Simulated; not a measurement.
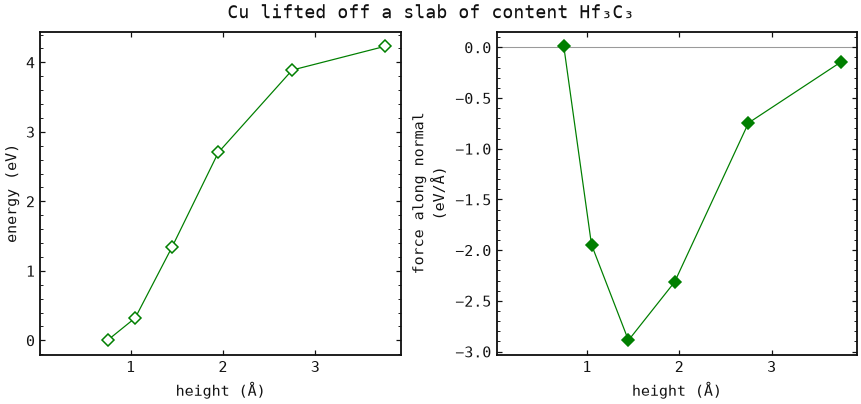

The figure shows the energy and force along normal against height for Cu lifted off a slab of content Hf₃C₃.

Starting cell:
```
CELL_PARAMETERS angstrom
3.25790 0.00000 0.00000
-1.62890 2.82140 0.00000
0.00000 0.00000 25.65010
ATOMIC_POSITIONS crystal
Hf 0.33333 0.66667 0.33138
C 0.66667 0.33333 0.38324
Hf 0.00000 0.00000 0.43509
C 0.33333 0.66667 0.48661
Hf 0.66667 0.33333 0.53850
C 0.00000 0.00000 0.58299
Cu 0.33333 0.66667 0.61222
```

Method: energy and normal force of an adatom against its height over the highest atom of the given rigid slab, above the lowest point of a coarse grid of places, energies count from that point, plane waves with PAW datasets, Γ-centred k mesh. Level: PBEsol, no spin polarisation.

wave cutoff 420 eV; k mesh 9×9×1; occupations Gaussian; smearing width 0.1 eV; boundary dipole corrected; adsorbate Cu.

The points at height 0.20 Å and 0.45 Å are left out of the plot. What values does the calculation give there?

```tsv
height (Å)	energy (eV)	force along normal (eV/Å)
0.20	1.745	6.908
0.45	0.468	3.366
```

Limits of the calculation: without spin the lifted atom lies too high.

Wall times with 7 atoms in the input: PBEsol single point (7 runs), 34 to 41 s each; PBEsol relaxation, 4 min. They ran on one thread (processor not recorded). Each time covers all that its run computed. The program was a development build.
